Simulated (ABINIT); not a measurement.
CdS (Greenockite), treated twice.

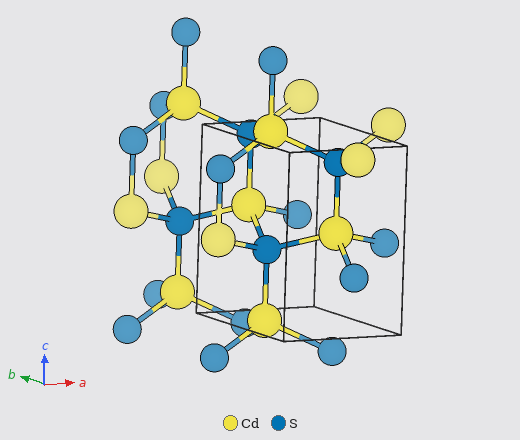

The structure (cadmium yellow, sulfur blue). 1×2×1 cells are drawn. Some periodic images of atoms are drawn too.

The database entry behind the starting cell differs from later determinations by our own check (about 0.35 % long), so it need not match the best structure at ambient conditions.

```
Cd S
1.0
     4.15000    0.00000    0.00000
    -2.07500    3.59401    0.00000
     0.00000    0.00000    6.73700
Cd S
2 2
Direct
  0.33333 0.66667 0.00000
  0.66667 0.33333 0.50000
  0.33333 0.66667 0.37500
  0.66667 0.33333 0.87500
```

The cell and positions come from the Crystallography Open Database and are kept as given unless a step says otherwise.

The first (ABINIT, G0W0 on PBE, norm-conserving files, 3×3×2 mesh, 119 bands, screening to 106.1 eV, Godby-Needs plasmon pole) moved the gap on the mesh from 1.20 eV to 2.03 eV.

**Question.** What gap does the second give (ABINIT, evGW0 on PBE, norm-conserving files, 3×3×2 mesh, 119 bands, screening to 106.1 eV, Godby-Needs plasmon pole, carried to self-consistency)?

2.17 eV, that is +0.14 eV from the first. Updating the levels in G widens the gap a little.

The 3×3×2 mesh is coarse for this cell, which bears on the long-range parts of exchange and screening.

The many-body steps are scalar-relativistic: spin-orbit coupling is not in them.

Measured cost of this study's runs, whether or not they are used above (ABINIT, PBE, CdS, 4 atoms, cutoff 47 Ha), all on 8 MPI ranks of Arm Neoverse V2, shared host:

| run | k-mesh | bands | screening cutoff | frequencies | runs | wall time |
| --- | --- | --- | --- | --- | --- | --- |
| SCF | 6×6×4 | – | – | – | 1 | 51 s |
| states at fixed density | 3×3×2 | 129 | – | – | 1 | 55 s |
| screening | 3×3×2 | 119 | 3.9 Ha | plasmon pole | 1 | 22 s |
| G0W0 self-energy | 3×3×2 | 119 | 3.9 Ha | plasmon pole | 1 | 3.9 s |
| evGW0 self-energy, one cycle | 3×3×2 | 119 | 3.9 Ha | plasmon pole | 3 | 63 to 65 s each |

Each time is that of one step. Some steps read the files of earlier runs, which need not all be listed here.

[Paths, hosts, dates, memory and timing lines, banners, echoed tables and standing remarks are left out of the program output.]

[Logs are printed without paths, hosts, clocks, repeated set-up lines and the standing remarks that a program may print on its own settings, such as how far it seeks lower states.]

[Runs of the session that timed out or met a known fault of the program may be left out.]

[Hosts, paths, dates, database ids (printed as entryN), source tags and the programs' standing remarks are cut or masked in the printed files.]

[G0W0 gaps are taken among the corrected bands and points alone; a level outside them can change the order at an edge.]

[Where the unnamed code stands beside ABINIT at settings called matched, ABINIT's density can come from a denser mesh and the files from another edition; pairs whose starting gaps differed by over 0.03 eV were left out, so agreement reads better than it is.]
